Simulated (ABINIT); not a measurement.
## MgO (Fm-3m): making up for missing bands

Can a closure trick stand in for empty bands in GW on MgO (Fm-3m)?

Program: ABINIT 10.8.3. Level of theory: PBE and many-body steps on it, plane waves. Results are calculated unless marked as measured.

### Step 1. Set-up

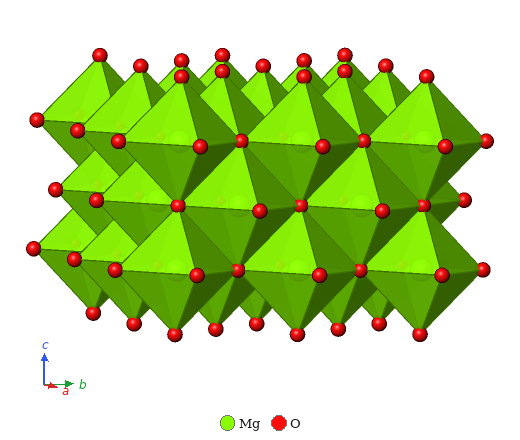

The cell as given, slightly off an axis (magnesium green, oxygen red). 2×2×1 cells are drawn. This picture shows the conventional cell, with its axes. Some periodic images of atoms are drawn too.

The cell and positions are those that the Materials Project relaxed with its own functionals (PBE, PBE+U or r2SCAN), kept fixed.

### Step 2. Empty states on the mesh, 6×6×6 mesh, 171 bands

This step: ABINIT 10.8.3; DFT, PBE, plane waves, norm-conserving pseudopotentials.

The sums over transitions need many empty states on a uniform mesh; this step solves for them.

The input, run.abi:

```
acell 3*1.0 Angstrom
rprim 
  -0.000000000000 2.097001392700 2.097001392700
  2.097001392700 0.000000000000 2.097001392700
  2.097001392700 2.097001392700 0.000000000000
ntypat 2
znucl 12 8
natom 2
typat 1 2
xred 
  0.000000000000 0.000000000000 0.000000000000
  0.500000000000 0.500000000000 0.500000000000
pp_dirpath "pseudos"
pseudos "Mg.upf, O.upf"
ecut 38
ngkpt 6 6 6
nshiftk 1
shiftk 0 0 0
kptopt 1
chksymbreak 0
irdden 1
istwfk *1
nband 171
prtvol 0
optdriver 6
gwr_task "HDIAGO"
paral_kgb 0
occopt 1
indata_prefix "in"
outdata_prefix "out"
tmpdata_prefix "tmp"
```

Launch:

```sh
$ OMP_NUM_THREADS=1 mpirun -n 8 abinit run.abi > log
```

Log:

```text
.Version 10.8.3 of ABINIT. v10.8.2 released Aug 2026.

 Symmetries : space group Fm -3 m (#225); Bravais cF (face-center cubic)
[... echo of the input left out ...]
== DATASET  1 ==================================================================
-   mpi_nproc: 8, omp_nthreads: 1 (-1 if OMP is not activated)

--- !DatasetInfo
iteration_state: {dtset: 1, }
dimensions: {natom: 2, nkpt: 16, mband: 171, nsppol: 1, nspinor: 1, nspden: 1, mpw: 1411, }
cutoff_energies: {ecut:  38.0, pawecutdg:  -1.0, }
[...]
Direct band gap semiconductor
 Fundamental gap:     4.895 (eV)
   VBM:     4.841 (eV) at k: [ 0.0000E+00,  0.0000E+00,  0.0000E+00]
   CBM:     9.736 (eV) at k: [ 0.0000E+00,  0.0000E+00,  0.0000E+00]
 Direct gap:         4.895 (eV) at k: [ 0.0000E+00,  0.0000E+00,  0.0000E+00]

== END DATASET(S) ==============================================================
================================================================================

 -outvars: echo values of variables after computation  --------
           etotal      0.0000000000E+00
            nband         171
             nkpt          16
          spgroup         225
 [... the other variables as echoed above ...]

 Calculation completed.
```

Run time: 4.8 s. Hardware: 8 MPI ranks of Intel Xeon Platinum 8488C (Sapphire Rapids), shared host; peak memory 1.4 GiB.

Numbers from this step:

```yaml
gap: 4.895 eV
k_of_the_valence_top: 0, 0, 0
k_of_the_conduction_bottom: 0, 0, 0
least_direct_gap: 4.895 eV
k_points_computed: 16
lowest_point_of_the_top_converged_band_above_the_valence_top: 218.9456 eV
```

On this mesh the gap is 4.895 eV.

The density comes from a self-consistent run that is not shown.

### Step 3. Screening, 6×6×6 mesh, 163 bands, screening to 304.8 eV

The RPA dielectric matrix is built and inverted for each q.

This step: RPA screening on PBE, plane waves, norm-conserving pseudopotentials.

run.abi: that of step 2 with these lines changed.

```diff
@@ -20,10 +20,11 @@
 chksymbreak 0
-irdden 1
 istwfk *1
-nband 171
-prtvol 0
-optdriver 6
-gwr_task "HDIAGO"
-paral_kgb 0
 occopt 1
+irdwfk 1
+optdriver 3
+nband 163
+ecuteps 11.2
+inclvkb 2
+awtr 1
+symchi 1
 indata_prefix "in"
```

Log:

```text
.Version 10.8.3 of ABINIT. v10.8.2 released Aug 2026.

 Symmetries : space group Fm -3 m (#225); Bravais cF (face-center cubic)
[... echo of the input left out ...]
== DATASET  1 ==================================================================
-   mpi_nproc: 8, omp_nthreads: 1 (-1 if OMP is not activated)

--- !DatasetInfo
iteration_state: {dtset: 1, }
dimensions: {natom: 2, nkpt: 16, mband: 163, nsppol: 1, nspinor: 1, nspden: 1, mpw: 1411, }
cutoff_energies: {ecut:  38.0, pawecutdg:  -1.0, }
electrons: {nelect:   1.60000000E+01, charge:   0.00000000E+00, occopt:   1.00000000E+00, tsmear:   1.00000000E-02, }

 SCREENING: Calculation of the susceptibility and dielectric matrices

 Based on a program developped by R.W. Godby, V. Olevano, G. Onida, and L. Reining.
 Incorporated in ABINIT by V. Olevano, G.-M. Rignanese, and M. Torrent.
.Using double precision arithmetic ; gwpc =  8

[... cell and pseudopotentials left out ...]
--------------------------------------------------------------------------------

 ==== K-mesh for the wavefunctions ====
 Number of points in the irreducible wedge :    16
[... list of points left out ...]
 Together with 48 symmetry operations and time-reversal symmetry
 yields   216 points in the full Brillouin Zone.

 ==== Q-mesh for the screening function ====
 Number of points in the irreducible wedge :    16
[... list of points left out ...]
 Together with 48 symmetry operations and time-reversal symmetry
 yields   216 points in the full Brillouin Zone.

 setmesh: FFT mesh size selected  =    24x   24x   24
          total number of points  =        13824

 vcoul_init : cutoff-mode = AUXILIARY_FUNCTION
 q-points for optical limit:   1
     1)      0.000010    0.000020    0.000030

- screening: taking advantage of time-reversal symmetry
- Maximum band index for partially occupied states nbvw = 8
- Remaining bands to be divided among processors   nbcw = 155
- Number of bands treated by each node ~19

 Number of electrons calculated from density =   16.0000; Expected =   16.0000
 average of density, n =  0.128557
 r_s =    1.2291
 omega_plasma =   34.5863 [eV]

 calculating chi0 at frequencies [eV] :
  1    0.000000E+00    0.000000E+00
  2    0.000000E+00    3.458631E+01

--------------------------------------------------------------------------------
  q-point number  1        q = ( 0.000000, 0.000000, 0.000000) [r.l.u.]
--------------------------------------------------------------------------------
[... chi0 elements left out ...]
 For q-point:  0.000010 0.000020 0.000030
  dielectric constant =   3.0176
  dielectric constant without local fields =   3.2383

  Average fulfillment of the sum rule on Im[epsilon] for q-point    1 :     86.14  [%]
[... wings left out ...]
  q-point number  2        q = ( 0.166667, 0.000000, 0.000000) [r.l.u.]
--------------------------------------------------------------------------------
[... chi0 elements left out ...]
  Average fulfillment of the sum rule on Im[epsilon] for q-point    2 :     97.25  [%]

 [... 14 further q-points ...]
```

It took 70 s on 8 MPI ranks; peak memory 1.6 GiB; 9.3 min of CPU time.

Numbers from this step:

```
ε∞ with local fields, on this mesh, along the program's q direction : 3.018
the same without local fields                                       : 3.238
plasma frequency                                                    : 34.59 eV
plane waves in the screening matrix                                 : 229
```

Local fields lower ε∞ by 7 %.

### Step 4. 163 bands

The self-energy is evaluated for the states that the input lists, and the levels follow from it, in one-shot runs by the linearised quasiparticle equation.

This step: G0W0 on PBE, plane waves, norm-conserving pseudopotentials.

run.abi: that of step 3 with these lines changed.

```diff
@@ -23,8 +23,15 @@
 irdwfk 1
-optdriver 3
+optdriver 4
 nband 163
+gwcalctyp 0
+ecutsigx 38
+symsigma 1
+nkptgw 1
+kptgw 
+  0.0000000000 0.0000000000 0.0000000000
+bdgw 
+  6 12
 ecuteps 11.2
-inclvkb 2
-awtr 1
-symchi 1
+irdscr 1
+ppmodel 1
 indata_prefix "in"
```

Log:

```text
.Version 10.8.3 of ABINIT. v10.8.2 released Aug 2026.

 Symmetries : space group Fm -3 m (#225); Bravais cF (face-center cubic)
[... echo of the input left out ...]
== DATASET  1 ==================================================================
-   mpi_nproc: 8, omp_nthreads: 1 (-1 if OMP is not activated)

--- !DatasetInfo
iteration_state: {dtset: 1, }
dimensions: {natom: 2, nkpt: 16, mband: 163, nsppol: 1, nspinor: 1, nspden: 1, mpw: 1411, }
cutoff_energies: {ecut:  38.0, pawecutdg:  -1.0, }
electrons: {nelect:   1.60000000E+01, charge:   0.00000000E+00, occopt:   1.00000000E+00, tsmear:   1.00000000E-02, }

 SIGMA: Calculation of the GW corrections

 Based on a program developped by R.W. Godby, V. Olevano, G. Onida, and L. Reining.
 Incorporated in ABINIT by V. Olevano, G.-M. Rignanese, and M. Torrent.
.Using double precision arithmetic ; gwpc =  8

[... cell and pseudopotentials left out ...]
--------------------------------------------------------------------------------

 ==== K-mesh for the wavefunctions ====
 Number of points in the irreducible wedge :    16
[... list of points left out ...]
 Together with 48 symmetry operations and time-reversal symmetry
 yields   216 points in the full Brillouin Zone.

 ==== Q-mesh for screening function ====
 Number of points in the irreducible wedge :    16
[... list of points left out ...]
 Together with 48 symmetry operations and time-reversal symmetry
 yields   216 points in the full Brillouin Zone.

 vcoul_init : cutoff-mode = AUXILIARY_FUNCTION
 q-points for optical limit:   1
     1)      0.000010    0.000020    0.000030
 setmesh: FFT mesh size selected  =    32x   32x   32
          total number of points  =        32768

 Number of electrons calculated from density =   16.0000; Expected =   16.0000
 average of density, n =  0.128557
 r_s =    1.2291
 omega_plasma =   34.5863 [eV]

 === KS Band Gaps ===
  >>>> For spin  1
   Minimum direct gap =   4.8948 [eV], located at k-point      :   0.0000  0.0000  0.0000
   Fundamental gap    =   4.8948 [eV], Top of valence bands at :   0.0000  0.0000  0.0000
                                       Bottom of conduction at :   0.0000  0.0000  0.0000
 SIGMA fundamental parameters:
 PLASMON POLE MODEL  1
 number of plane-waves for SigmaX                 1411
 number of plane-waves for SigmaC and W            229
 number of plane-waves for wavefunctions          1411
 number of bands                                   163
 number of independent spin polarizations            1
 number of spinorial components                      1
 number of k-points in IBZ                          16
 number of q-points in IBZ                          16
 number of symmetry operations                      48
 number of k-points in BZ                          216
 number of q-points in BZ                          216
 number of frequencies for dSigma/dE                 9
 frequency step for dSigma/dE [eV]                0.25
 number of omega for Sigma on real axis              0
 max omega for Sigma on real axis  [eV]           0.00
 zcut for avoiding poles [eV]                     0.10

 EPSILON^-1 parameters (SCR file):
 dimension of the eps^-1 matrix on file            229
 dimension of the eps^-1 matrix used               229
 number of plane-waves for wavefunctions          1411
 number of bands                                   163
 number of q-points in IBZ                          16
 number of frequencies                               2
 number of real frequencies                          1
 number of imag frequencies                          1

 matrix elements of self-energy operator (all in [eV])

 Perturbative Calculation

--- !SelfEnergy_ee
iteration_state: {dtset: 1, }
kpoint     : [   0.000,    0.000,    0.000, ]
spin       : 1
KS_gap     :    4.895
QP_gap     :    7.269
Delta_QP_KS:    2.374
data: !SigmaeeData |
     Band     E0 <VxcDFT>   SigX SigC(E0)      Z dSigC/dE  Sig(E)    E-E0       E
        6   4.841 -20.153 -25.631   3.575   0.807  -0.239 -21.689  -1.535   3.306
        7   4.841 -20.153 -25.631   3.575   0.807  -0.239 -21.689  -1.535   3.306
        8   4.841 -20.153 -25.631   3.575   0.807  -0.239 -21.689  -1.535   3.306
        9   9.736 -13.562  -8.944  -3.637   0.855  -0.170 -12.723   0.838  10.574
       10  20.877  -9.643  -3.728  -4.681   0.862  -0.160  -8.579   1.064  21.941
       11  20.877  -9.643  -3.728  -4.681   0.862  -0.160  -8.579   1.064  21.941
       12  20.877  -9.643  -3.728  -4.681   0.862  -0.160  -8.579   1.064  21.941

== END DATASET(S) ==============================================================
================================================================================

 -outvars: echo values of variables after computation  --------
           etotal      0.0000000000E+00
            nband         163
             nkpt          16
          spgroup         225
 [... the other variables as echoed above ...]

 Calculation completed.
```

It took 7 s on 8 MPI ranks; peak memory 1.6 GiB.

Numbers from this step:

| Property | Result |
| --- | --- |
| G0W0 gap on the points computed | 7.268 eV |
| starting gap on the mesh | 4.895 eV |
| k of the valence top | 0, 0, 0 |
| k of the conduction bottom | 0, 0, 0 |
| Z at the valence top | 0.807 |
| Z at the conduction bottom | 0.855 |
| least direct G0W0 gap on the computed points | 7.268 eV |

The gap on the mesh goes from 4.89 eV to 7.27 eV, a correction of +2.37 eV.

### Step 5. Screening, 6×6×6 mesh, 21 bands, screening to 304.8 eV

This step: RPA screening on PBE, plane waves, norm-conserving pseudopotentials.

run.abi: that of step 4 with these lines changed.

```diff
@@ -23,15 +23,8 @@
 irdwfk 1
-optdriver 4
-nband 163
-gwcalctyp 0
-ecutsigx 38
-symsigma 1
-nkptgw 1
-kptgw 
-  0.0000000000 0.0000000000 0.0000000000
-bdgw 
-  6 12
+optdriver 3
+nband 21
 ecuteps 11.2
-irdscr 1
-ppmodel 1
+inclvkb 2
+awtr 1
+symchi 1
 indata_prefix "in"
```

Log:

```text
.Version 10.8.3 of ABINIT. v10.8.2 released Aug 2026.

 Symmetries : space group Fm -3 m (#225); Bravais cF (face-center cubic)
[... echo of the input left out ...]
== DATASET  1 ==================================================================
-   mpi_nproc: 8, omp_nthreads: 1 (-1 if OMP is not activated)

--- !DatasetInfo
iteration_state: {dtset: 1, }
dimensions: {natom: 2, nkpt: 16, mband: 21, nsppol: 1, nspinor: 1, nspden: 1, mpw: 1411, }
cutoff_energies: {ecut:  38.0, pawecutdg:  -1.0, }
electrons: {nelect:   1.60000000E+01, charge:   0.00000000E+00, occopt:   1.00000000E+00, tsmear:   1.00000000E-02, }

 SCREENING: Calculation of the susceptibility and dielectric matrices

 Based on a program developped by R.W. Godby, V. Olevano, G. Onida, and L. Reining.
 Incorporated in ABINIT by V. Olevano, G.-M. Rignanese, and M. Torrent.
.Using double precision arithmetic ; gwpc =  8

[... cell and pseudopotentials left out ...]
--------------------------------------------------------------------------------

 ==== K-mesh for the wavefunctions ====
 Number of points in the irreducible wedge :    16
[... list of points left out ...]
 Together with 48 symmetry operations and time-reversal symmetry
 yields   216 points in the full Brillouin Zone.

 ==== Q-mesh for the screening function ====
 Number of points in the irreducible wedge :    16
[... list of points left out ...]
 Together with 48 symmetry operations and time-reversal symmetry
 yields   216 points in the full Brillouin Zone.

 setmesh: FFT mesh size selected  =    24x   24x   24
          total number of points  =        13824

 vcoul_init : cutoff-mode = AUXILIARY_FUNCTION
 q-points for optical limit:   1
     1)      0.000010    0.000020    0.000030

- screening: taking advantage of time-reversal symmetry
- Maximum band index for partially occupied states nbvw = 8
- Remaining bands to be divided among processors   nbcw = 13
- Number of bands treated by each node ~1

 Number of electrons calculated from density =   16.0000; Expected =   16.0000
 average of density, n =  0.128557
 r_s =    1.2291
 omega_plasma =   34.5863 [eV]

 calculating chi0 at frequencies [eV] :
  1    0.000000E+00    0.000000E+00
  2    0.000000E+00    3.458631E+01

--------------------------------------------------------------------------------
  q-point number  1        q = ( 0.000000, 0.000000, 0.000000) [r.l.u.]
--------------------------------------------------------------------------------
[... chi0 elements left out ...]
 For q-point:  0.000010 0.000020 0.000030
  dielectric constant =   2.9688
  dielectric constant without local fields =   3.1781

  Average fulfillment of the sum rule on Im[epsilon] for q-point    1 :     18.89  [%]
[... wings left out ...]
  q-point number  2        q = ( 0.166667, 0.000000, 0.000000) [r.l.u.]
--------------------------------------------------------------------------------
[... chi0 elements left out ...]
  Average fulfillment of the sum rule on Im[epsilon] for q-point    2 :     43.50  [%]

 [... 14 further q-points ...]
```

Elapsed: 9.2 s, on 8 MPI ranks; peak memory 0.97 GiB.

Numbers from this step:

```
ε∞ with local fields, on this mesh, along the program's q direction : 2.969
the same without local fields                                       : 3.178
plasma frequency                                                    : 34.59 eV
plane waves in the screening matrix                                 : 229
```

[end of part 1 of 2]

[Paths, hosts, dates, memory and timing lines, banners, echoed tables and standing remarks are left out of the program output.]

[Logs are printed without paths, hosts, clocks, repeated set-up lines and the standing remarks that a program may print on its own settings, such as how far it seeks lower states.]

[Runs of the session that timed out or met a known fault of the program may be left out.]

[Hosts, paths, dates, database ids (printed as entryN), source tags and the programs' standing remarks are cut or masked in the printed files.]

[G0W0 gaps are taken among the corrected bands and points alone; a level outside them can change the order at an edge.]

[Where the unnamed code stands beside ABINIT at settings called matched, ABINIT's density can come from a denser mesh and the files from another edition; pairs whose starting gaps differed by over 0.03 eV were left out, so agreement reads better than it is.]
